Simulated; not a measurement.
# Molecular dynamics of SiH4BrF (part 1 of 2)

SiH4BrF, computed with RKS PBE0-D4/def2-SVP.

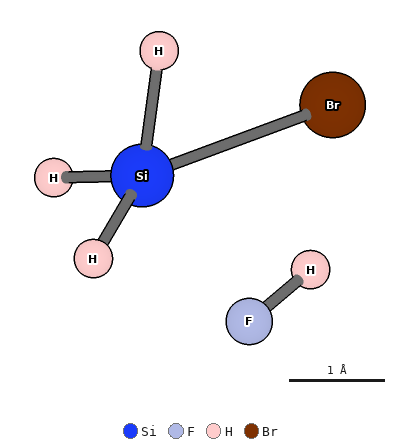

*The structure as given in the input (ball-and-stick view, seen at a tilt).*

Summary

| quantity | value |
| --- | --- |
| outcome | finished |
| mean temperature over the second half | 109 K |
| trajectory | 40 steps, 40 fs |
| ensemble | nvt_nose_hoover |
| temperature in the input | 200 K |
| time step | 1.0 fs |
| potential energy (last step) | −80678.6795 eV |
| mean-field energy (last step) | −80678.5756 eV |
| dispersion energy (last step) | −0.1039 eV |
| SCF solution under orbital rotations (last step) | stable |
| largest force (length of the vector) (last step) | 0.963 eV/Å |
| dipole moment (last step) | 1.69 D |
| hardware | 4 threads of Intel Xeon @ 2.50GHz, 180 GiB of memory available, shared host |
| wall time | 75 s (CPU time 4.1 min) |
| peak memory | 0.4 GiB |

Remarks

So short a trajectory is not equilibrated. The mean temperature stays far from the 200 K of the thermostat over the second half: the run isn't equilibrated.

Input file
```yaml
crystal:
  periodic: [false, false, false]
  atoms:
    - {symbol: Si, position_ang: [-0.601839, -0.197566, 0.069154]}
    - {symbol: F, position_ang: [1.167042, -0.279197, 0.853247]}
    - {symbol: H, position_ang: [-0.562019, -1.285981, -0.920730]}
    - {symbol: H, position_ang: [-0.997999, -0.736954, 1.395702]}
    - {symbol: H, position_ang: [-1.593180, 0.868244, -0.192117]}
    - {symbol: H, position_ang: [1.575692, 0.333129, 0.121980]}
    - {symbol: Br, position_ang: [1.012403, 1.298224, -1.327236]}
basis:
  gaussian: {orbitals: def2-SVP}
hamiltonian: {xc: pbe0, dispersion: d4}
md: {n_steps: 40, timestep: 1.0, temperature: 200, ensemble: nvt_nose_hoover, seed: 124, initial_velocities: maxwell_boltzmann}
```

Launched with:
```bash
dft run in.yaml --threads 4 --pin off --events-out ev --progress --plain --max-ram 9574MiB
```

The program's output
```
Functional definition: PBE0
  name "PBE0"
  cite "Adamo & Barone, J. Chem. Phys. 110, 6158 (1999) doi:10.1063/1.478522"
  cite "Perdew, Burke & Ernzerhof, Phys. Rev. Lett. 77, 3865 (1996) doi:10.1103/PhysRevLett.77.3865"
  parent pbe
  parameter a = 0.25
  parameter kappa = 0.804
  parameter beta = 0.06672455060314922
  exchange = (1 - a)*pbe_x(kappa = kappa, mu = beta*pi^2/3) + a*exact_x
  correlation = pbe_c(beta = beta)
863 factors; integrals over basis functions are off by at most 3.9e-4 eV
mean field evaluation 1: about -80677.8338 eV, gradient 2.1e1 eV
mean field evaluation 2: about -80677.5891 eV, gradient 2.6e1 eV
mean field evaluation 4: about -80678.5935 eV, gradient 1.2e0 eV
mean field evaluation 8: about -80678.6002 eV, gradient 8.0e-3 eV
mean field -80678.60022698 eV, -2964.8838724221 hartree, gradient 3.3e-5 eV, S^2 0.000000; 0 other end points of the search recorded, 0 dependent functions left out
the calculation of the forces begins
reference -80678.60024934 eV, -2964.8838732440 hartree; 31, 31 occupied and 53, 53 virtual orbitals, 863 factors
md step     0: t =     0.00 fs  T =   200.0 K  F+E_penalty+E_count = -80678.70462389 eV  E_kin = 0.129260 eV  conserved = -80678.57536389 eV  (22 SCF iters)
these checks for a lower state are left out or cut short: starts, cluster_reference, orbital_swaps, neighbouring_geometries, increment
863 factors; integrals over basis functions are off by at most 3.9e-4 eV
mean field evaluation 16: about -80678.5920 eV, gradient 4.3e-2 eV
mean field -80678.59202678 eV, -2964.8835710704 hartree, gradient 2.6e-5 eV, S^2 0.000000; 0 other end points of the search recorded, 0 dependent functions left out
the calculation of the forces begins
reference -80678.59204915 eV, -2964.8835718923 hartree; 31, 31 occupied and 53, 53 virtual orbitals, 863 factors
md step     1: t =     1.00 fs  T =   187.8 K  F+E_penalty+E_count = -80678.69635836 eV  E_kin = 0.121369 eV  conserved = -80678.57498945 eV  (24 SCF iters, 3 dispersion substeps)
[... from here on the SCF iterations and repeated set-up lines of each step are left out, up to the last step ...]
md step     2: t =     2.00 fs  T =   164.8 K  F+E_penalty+E_count = -80678.68083544 eV  E_kin = 0.106494 eV  conserved = -80678.57434345 eV  (24 SCF iters, 3 dispersion substeps)
md step     3: t =     3.00 fs  T =   145.4 K  F+E_penalty+E_count = -80678.66792088 eV  E_kin = 0.093980 eV  conserved = -80678.57394736 eV  (25 SCF iters, 3 dispersion substeps)
md step     4: t =     4.00 fs  T =   138.4 K  F+E_penalty+E_count = -80678.66356662 eV  E_kin = 0.089437 eV  conserved = -80678.57414593 eV  (25 SCF iters, 3 dispersion substeps)
md step     5: t =     5.00 fs  T =   139.6 K  F+E_penalty+E_count = -80678.66489224 eV  E_kin = 0.090234 eV  conserved = -80678.57468869 eV  (25 SCF iters, 3 dispersion substeps)
md step     6: t =     6.00 fs  T =   137.4 K  F+E_penalty+E_count = -80678.66378493 eV  E_kin = 0.088813 eV  conserved = -80678.57502299 eV  (24 SCF iters, 3 dispersion substeps)
md step     7: t =     7.00 fs  T =   124.0 K  F+E_penalty+E_count = -80678.65496976 eV  E_kin = 0.080162 eV  conserved = -80678.57488274 eV  (24 SCF iters, 3 dispersion substeps)
md step     8: t =     8.00 fs  T =   101.9 K  F+E_penalty+E_count = -80678.64020493 eV  E_kin = 0.065880 eV  conserved = -80678.57442725 eV  (24 SCF iters, 3 dispersion substeps)
md step     9: t =     9.00 fs  T =    81.0 K  F+E_penalty+E_count = -80678.62621733 eV  E_kin = 0.052371 eV  conserved = -80678.57397529 eV  (25 SCF iters, 3 dispersion substeps)
md step    10: t =    10.00 fs  T =    71.6 K  F+E_penalty+E_count = -80678.61991552 eV  E_kin = 0.046307 eV  conserved = -80678.57376663 eV  (25 SCF iters, 3 dispersion substeps)
md step    11: t =    11.00 fs  T =    78.7 K  F+E_penalty+E_count = -80678.62454058 eV  E_kin = 0.050841 eV  conserved = -80678.57389200 eV  (22 SCF iters, 3 dispersion substeps)
md step    12: t =    12.00 fs  T =    99.1 K  F+E_penalty+E_count = -80678.63813015 eV  E_kin = 0.064069 eV  conserved = -80678.57430088 eV  (22 SCF iters, 3 dispersion substeps)
md step    13: t =    13.00 fs  T =   123.5 K  F+E_penalty+E_count = -80678.65431445 eV  E_kin = 0.079803 eV  conserved = -80678.57481826 eV  (25 SCF iters, 3 dispersion substeps)
md step    14: t =    14.00 fs  T =   139.8 K  F+E_penalty+E_count = -80678.66514766 eV  E_kin = 0.090362 eV  conserved = -80678.57517939 eV  (24 SCF iters, 3 dispersion substeps)
md step    15: t =    15.00 fs  T =   140.2 K  F+E_penalty+E_count = -80678.66528570 eV  E_kin = 0.090638 eV  conserved = -80678.57513823 eV  (24 SCF iters, 3 dispersion substeps)
md step    16: t =    16.00 fs  T =   126.2 K  F+E_penalty+E_count = -80678.65563113 eV  E_kin = 0.081543 eV  conserved = -80678.57467613 eV  (24 SCF iters, 3 dispersion substeps)
md step    17: t =    17.00 fs  T =   108.1 K  F+E_penalty+E_count = -80678.64334218 eV  E_kin = 0.069887 eV  conserved = -80678.57413525 eV  (24 SCF iters, 3 dispersion substeps)
md step    18: t =    18.00 fs  T =    98.0 K  F+E_penalty+E_count = -80678.63655492 eV  E_kin = 0.063327 eV  conserved = -80678.57399513 eV  (23 SCF iters, 3 dispersion substeps)
md step    19: t =    19.00 fs  T =    98.8 K  F+E_penalty+E_count = -80678.63737742 eV  E_kin = 0.063862 eV  conserved = -80678.57437214 eV  (25 SCF iters, 3 dispersion substeps)
md step    20: t =    20.00 fs  T =   102.6 K  F+E_penalty+E_count = -80678.64024041 eV  E_kin = 0.066328 eV  conserved = -80678.57486732 eV  (25 SCF iters, 3 dispersion substeps)
md step    21: t =    21.00 fs  T =    98.5 K  F+E_penalty+E_count = -80678.63763214 eV  E_kin = 0.063671 eV  conserved = -80678.57502050 eV  (24 SCF iters, 3 dispersion substeps)
md step    22: t =    22.00 fs  T =    82.5 K  F+E_penalty+E_count = -80678.62691756 eV  E_kin = 0.053334 eV  conserved = -80678.57474413 eV  (24 SCF iters, 3 dispersion substeps)
md step    23: t =    23.00 fs  T =    60.2 K  F+E_penalty+E_count = -80678.61194083 eV  E_kin = 0.038911 eV  conserved = -80678.57427513 eV  (24 SCF iters, 3 dispersion substeps)
md step    24: t =    24.00 fs  T =    41.9 K  F+E_penalty+E_count = -80678.59969369 eV  E_kin = 0.027104 eV  conserved = -80678.57390046 eV  (24 SCF iters, 3 dispersion substeps)
md step    25: t =    25.00 fs  T =    36.3 K  F+E_penalty+E_count = -80678.59590243 eV  E_kin = 0.023473 eV  conserved = -80678.57379421 eV  (24 SCF iters, 3 dispersion substeps)
md step    26: t =    26.00 fs  T =    45.9 K  F+E_penalty+E_count = -80678.60220976 eV  E_kin = 0.029652 eV  conserved = -80678.57398434 eV  (25 SCF iters, 3 dispersion substeps)
md step    27: t =    27.00 fs  T =    66.2 K  F+E_penalty+E_count = -80678.61566500 eV  E_kin = 0.042813 eV  conserved = -80678.57436755 eV  (22 SCF iters, 3 dispersion substeps)
md step    28: t =    28.00 fs  T =    88.6 K  F+E_penalty+E_count = -80678.63036402 eV  E_kin = 0.057273 eV  conserved = -80678.57473850 eV  (25 SCF iters, 3 dispersion substeps)
md step    29: t =    29.00 fs  T =   104.7 K  F+E_penalty+E_count = -80678.64070836 eV  E_kin = 0.067660 eV  conserved = -80678.57486658 eV  (25 SCF iters, 3 dispersion substeps)
md step    30: t =    30.00 fs  T =   111.8 K  F+E_penalty+E_count = -80678.64489333 eV  E_kin = 0.072245 eV  conserved = -80678.57466444 eV  (24 SCF iters, 3 dispersion substeps)
md step    31: t =    31.00 fs  T =   114.5 K  F+E_penalty+E_count = -80678.64607347 eV  E_kin = 0.073980 eV  conserved = -80678.57432404 eV  (24 SCF iters, 3 dispersion substeps)
md step    32: t =    32.00 fs  T =   120.2 K  F+E_penalty+E_count = -80678.64938913 eV  E_kin = 0.077662 eV  conserved = -80678.57418746 eV  (24 SCF iters, 3 dispersion substeps)
md step    33: t =    33.00 fs  T =   131.9 K  F+E_penalty+E_count = -80678.65694423 eV  E_kin = 0.085275 eV  conserved = -80678.57438360 eV  (24 SCF iters, 3 dispersion substeps)
md step    34: t =    34.00 fs  T =   145.8 K  F+E_penalty+E_count = -80678.66589790 eV  E_kin = 0.094210 eV  conserved = -80678.57468952 eV  (25 SCF iters, 3 dispersion substeps)
md step    35: t =    35.00 fs  T =   154.9 K  F+E_penalty+E_count = -80678.67161151 eV  E_kin = 0.100115 eV  conserved = -80678.57481443 eV  (25 SCF iters, 3 dispersion substeps)
md step    36: t =    36.00 fs  T =   156.2 K  F+E_penalty+E_count = -80678.67198542 eV  E_kin = 0.100960 eV  conserved = -80678.57467644 eV  (25 SCF iters, 3 dispersion substeps)
md step    37: t =    37.00 fs  T =   152.4 K  F+E_penalty+E_count = -80678.66889663 eV  E_kin = 0.098499 eV  conserved = -80678.57438467 eV  (23 SCF iters, 3 dispersion substeps)
md step    38: t =    38.00 fs  T =   149.9 K  F+E_penalty+E_count = -80678.66666413 eV  E_kin = 0.096885 eV  conserved = -80678.57410141 eV  (24 SCF iters, 3 dispersion substeps)
md step    39: t =    39.00 fs  T =   155.1 K  F+E_penalty+E_count = -80678.66951445 eV  E_kin = 0.100223 eV  conserved = -80678.57395754 eV  (24 SCF iters, 3 dispersion substeps)
these checks for a lower state are left out or cut short: starts, cluster_reference, orbital_swaps, neighbouring_geometries, increment
863 factors; integrals over basis functions are off by at most 3.8e-4 eV
mean field -80678.57557189 eV, -2964.8829663641 hartree, gradient 4.2e-5 eV, S^2 0.000000; 0 other end points of the search recorded, 0 dependent functions left out
the calculation of the forces begins
reference -80678.57559433 eV, -2964.8829671889 hartree; 31, 31 occupied and 53, 53 virtual orbitals, 863 factors
863 factors; integrals over basis functions are off by at most 3.8e-4 eV
mean field evaluation 256: about -80678.5756 eV, gradient 7.7e-4 eV
mean field -80678.57557189 eV, -2964.8829663641 hartree, gradient 4.2e-5 eV, S^2 0.000000; 1 other end points of the search recorded, 0 dependent functions left out
the calculation of the forces begins
reference -80678.57559433 eV, -2964.8829671889 hartree; 31, 31 occupied and 53, 53 virtual orbitals, 863 factors
md step    40: t =    40.00 fs  T =   171.0 K  F+E_penalty+E_count = -80678.67947669 eV  E_kin = 0.110500 eV  conserved = -80678.57401666 eV  (23 SCF iters, 3 dispersion substeps)
```

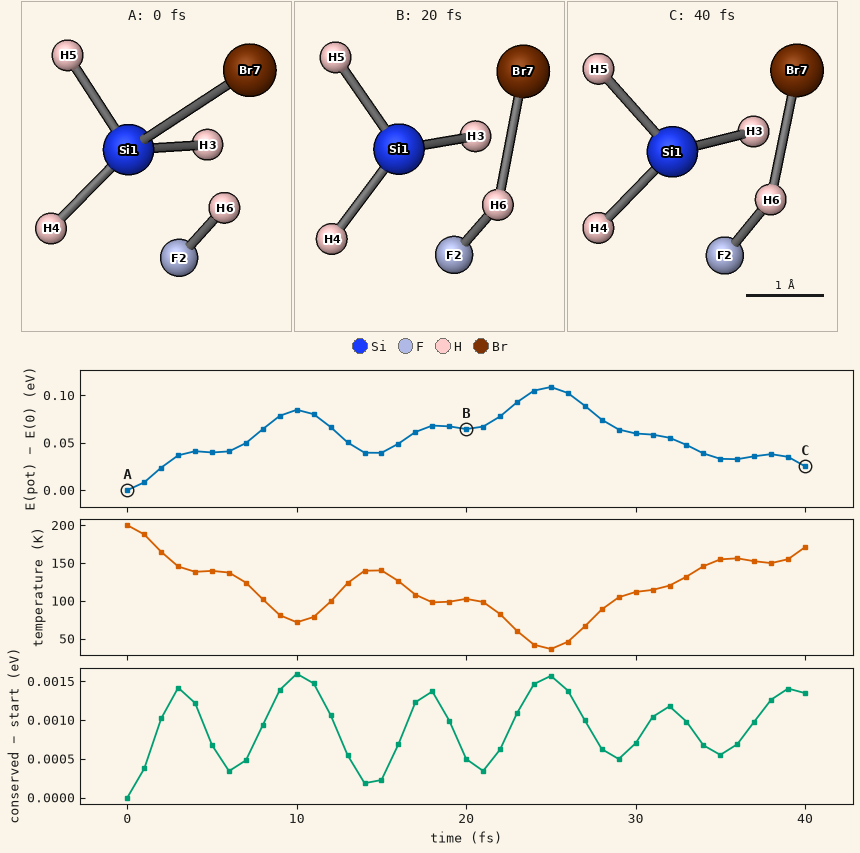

*Frames of the molecular dynamics (ball-and-stick, seen at a tilt) above the curves, on which the letters mark them.*

The trajectory kept here has 41 frames over 40 fs. The temperature starts at 200 K, ranges from 36 to 200 K and averages 109 K over the second half. The potential energy ends 0.025 eV above its first value. The conserved quantity stays within 0.0016 eV. After an unweighted best fit of the last frame on the first, the root-mean-square displacement is 0.13 Å.

```
Total energy: -80678.67949913 eV, -2964.8867856200 hartree
Atom 0 at    -0.633791    -0.236555     0.097027 Å, force     0.160811    -0.219265    -0.040226 eV/Å
Atom 1 at     1.163637    -0.242457     0.839003 Å, force    -0.947807    -0.166880    -0.027334 eV/Å
Atom 2 at    -0.673143    -1.228067    -1.055561 Å, force     0.035093     0.524435     0.512698 eV/Å
Atom 3 at    -1.135926    -0.931566     1.320461 Å, force     0.341439    -0.193913     0.077678 eV/Å
Atom 4 at    -1.548917     0.957676     0.103275 Å, force     0.357002    -0.162139    -0.200923 eV/Å
Atom 5 at     1.549560     0.422246     0.052137 Å, force    -0.077126     0.044319    -0.091878 eV/Å
Atom 6 at     1.027356     1.302664    -1.333842 Å, force     0.130588     0.173442    -0.230015 eV/Å
Dipole moment:    -0.203967    -0.216560     0.189091 e Å
```

Trajectory as extended XYZ (Å, eV, eV/Å), 41 frames, from step=0 to step=40
```
7
Properties=species:S:1:pos:R:3:forces:R:3 step=0 time_fs=0.0 energy=-80678.70462 temperature=200.0
Si   -0.6018   -0.1976    0.0692   -0.0090   0.0304  -0.0713
F     1.1670   -0.2792    0.8532    0.1042   0.0294   0.0442
H    -0.5620   -1.2860   -0.9207   -0.0221  -0.1334  -0.1079
H    -0.9980   -0.7370    1.3957   -0.0694  -0.0588   0.1442
H    -1.5932    0.8682   -0.1921   -0.1225   0.1052  -0.0020
H     1.5757    0.3331    0.1220    0.0714   0.0385  -0.0461
Br    1.0124    1.2982   -1.3272    0.0473  -0.0115   0.0390
7
Properties=species:S:1:pos:R:3:forces:R:3 step=1 time_fs=1.0 energy=-80678.69636 temperature=187.8
Si   -0.6043   -0.1992    0.0684   -0.0452   0.2265   0.2249
F     1.1689   -0.2755    0.8500    0.0115  -0.1656   0.2768
H    -0.5741   -1.2805   -0.9049    0.0062  -0.3685  -0.3517
H    -1.0085   -0.7384    1.3967    0.0194  -0.0597   0.1125
H    -1.6056    0.8568   -0.1658   -0.1495   0.2070  -0.0874
H     1.5732    0.3278    0.1295    0.1989   0.1709  -0.1883
Br    1.0133    1.2981   -1.3268   -0.0413  -0.0105   0.0131
7
Properties=species:S:1:pos:R:3:forces:R:3 step=2 time_fs=2.0 energy=-80678.68084 temperature=164.8
Si   -0.6067   -0.2007    0.0678   -0.1006   0.3881   0.4767
F     1.1708   -0.2719    0.8468   -0.0795  -0.3414   0.4836
H    -0.5861   -1.2785   -0.8925    0.0278  -0.5391  -0.5345
H    -1.0187   -0.7404    1.3988    0.1091  -0.0542   0.0627
H    -1.6195    0.8473   -0.1403   -0.1411   0.2672  -0.1598
H     1.5727    0.3241    0.1351    0.3041   0.2903  -0.3193
Br    1.0141    1.2979   -1.3264   -0.1199  -0.0109  -0.0094
7
Properties=species:S:1:pos:R:3:forces:R:3 step=3 time_fs=3.0 energy=-80678.66792 temperature=145.4
Si   -0.6091   -0.2022    0.0673   -0.1686   0.4665   0.6330
F     1.1726   -0.2684    0.8440   -0.1448  -0.4542   0.6114
H    -0.5978   -1.2817   -0.8852    0.0423  -0.5903  -0.6093
H    -1.0280   -0.7429    1.4015    0.1917  -0.0460   0.0049
H    -1.6348    0.8404   -0.1164   -0.0905   0.2791  -0.2185
H     1.5750    0.3232    0.1378    0.3529   0.3570  -0.3942
Br    1.0150    1.2978   -1.3260   -0.1829  -0.0121  -0.0272
7
Properties=species:S:1:pos:R:3:forces:R:3 step=4 time_fs=4.0 energy=-80678.66357 temperature=138.4
Si   -0.6117   -0.2034    0.0670   -0.2383   0.4355   0.6714
F     1.1744   -0.2652    0.8414   -0.1660  -0.4743   0.6240
H    -0.6091   -1.2905   -0.8837    0.0514  -0.4998  -0.5588
H    -1.0354   -0.7458    1.4043    0.2599  -0.0387  -0.0504
H    -1.6509    0.8362   -0.0945   -0.0020   0.2477  -0.2651
H     1.5807    0.3257    0.1366    0.3221   0.3433  -0.3813
Br    1.0158    1.2976   -1.3256   -0.2271  -0.0137  -0.0399
7
Properties=species:S:1:pos:R:3:forces:R:3 step=5 time_fs=5.0 energy=-80678.66489 temperature=139.6
Si   -0.6143   -0.2045    0.0670   -0.2974   0.3069   0.6062
F     1.1761   -0.2623    0.8391   -0.1432  -0.4057   0.5269
H    -0.6199   -1.3041   -0.8876    0.0584  -0.2905  -0.4047
H    -1.0403   -0.7492    1.4065    0.3086  -0.0351  -0.0939
H    -1.6670    0.8343   -0.0752    0.1109   0.1862  -0.3014
H     1.5895    0.3315    0.1318    0.2149   0.2532  -0.2853
Br    1.0166    1.2975   -1.3253   -0.2521  -0.0150  -0.0478
7
Properties=species:S:1:pos:R:3:forces:R:3 step=6 time_fs=6.0 energy=-80678.66378 temperature=137.4
Si   -0.6170   -0.2055    0.0671   -0.3343   0.1226   0.4758
F     1.1777   -0.2595    0.8371   -0.0944  -0.2838   0.3634
H    -0.6302   -1.3205   -0.8954    0.0652  -0.0183  -0.1956
H    -1.0422   -0.7528    1.4079    0.3351  -0.0367  -0.1187
H    -1.6821    0.8342   -0.0588    0.2295   0.1118  -0.3289
H     1.6004    0.3397    0.1243    0.0599   0.1199  -0.1434
Br    1.0174    1.2973   -1.3249   -0.2610  -0.0155  -0.0526
7
Properties=species:S:1:pos:R:3:forces:R:3 step=7 time_fs=7.0 energy=-80678.65497 temperature=124.0
Si   -0.6198   -0.2065    0.0675   -0.3405  -0.0683   0.3213
F     1.1793   -0.2569    0.8353   -0.0424  -0.1518   0.1868
H    -0.6399   -1.3371   -0.9050    0.0726   0.2550   0.0165
H    -1.0410   -0.7568    1.4081    0.3393  -0.0440  -0.1206
H    -1.6949    0.8352   -0.0455    0.3352   0.0406  -0.3480
H     1.6118    0.3491    0.1153   -0.1053  -0.0173   0.0005
Br    1.0182    1.2972   -1.3245   -0.2589  -0.0143  -0.0566
7
Properties=species:S:1:pos:R:3:forces:R:3 step=8 time_fs=8.0 energy=-80678.64021 temperature=101.9
Si   -0.6227   -0.2075    0.0679   -0.3117  -0.2275   0.1736
F     1.1808   -0.2543    0.8336   -0.0025  -0.0413   0.0362
H    -0.6488   -1.3512   -0.9144    0.0801   0.4818   0.1922
H    -1.0365   -0.7613    1.4072    0.3227  -0.0562  -0.0987
H    -1.7046    0.8366   -0.0355    0.4133  -0.0150  -0.3582
H     1.6223    0.3583    0.1064   -0.2497  -0.1312   0.1180
Br    1.0189    1.2970   -1.3241   -0.2521  -0.0105  -0.0631
7
Properties=species:S:1:pos:R:3:forces:R:3 step=9 time_fs=9.0 energy=-80678.62622 temperature=81.0
Si   -0.6258   -0.2085    0.0684   -0.2482  -0.3336   0.0509
F     1.1824   -0.2518    0.8319    0.0198   0.0328  -0.0690
H    -0.6570   -1.3607   -0.9221    0.0867   0.6337   0.3089
H    -1.0289   -0.7662    1.4053    0.2885  -0.0716  -0.0561
H    -1.7103    0.8378   -0.0290    0.4541  -0.0473  -0.3588
H     1.6303    0.3663    0.0987   -0.3545  -0.2110   0.1993
Br    1.0196    1.2968   -1.3238   -0.2465  -0.0030  -0.0753
```
